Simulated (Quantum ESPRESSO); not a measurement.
# The crystal structure of MoP

MoP in the hexagonal space group P6̄m2, a = 3.207 Å and c = 3.173 Å. Cell and atoms were relaxed with PBEsol in Quantum ESPRESSO.

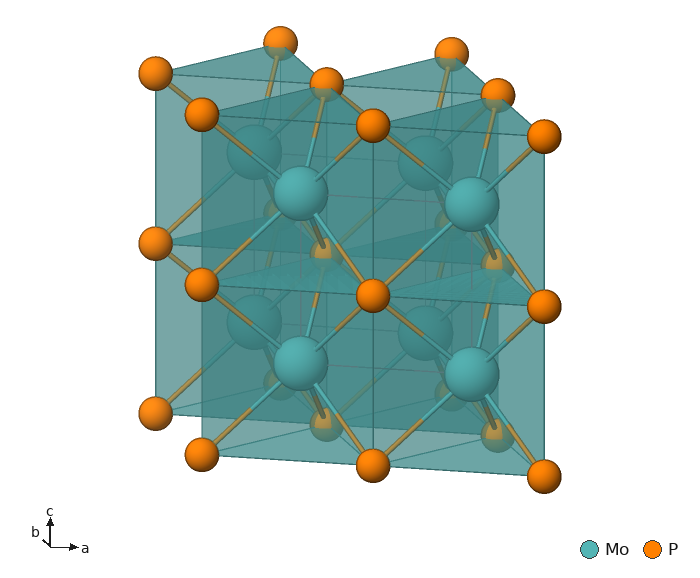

The Mo atoms sit inside the shaded polyhedra. Thin lines mark the conventional cell. Atoms beyond the cell are drawn where they complete the neighbours of those inside.

Each Mo has six P neighbours, 2.44 Å away, at the corners of a trigonal prism. The MoP₆ trigonal prisms share faces, edges and corners with one another. Each P is bound to six Mo. Taken together, the bonds run through the whole crystal in three dimensions.

The conventional cell holds 1 formula unit in 28.3 Å³, which makes a density of 7.46 g/cm³.

Run time: 48 s on 4 MPI ranks of Arm Neoverse V2, shared host (Quantum ESPRESSO's pw.x, cell relaxation, PBEsol, MoP, 2 atoms, k-mesh 12×12×10, cutoff 1088.5 eV).

[This study's Quantum ESPRESSO runs used version 7.5.]
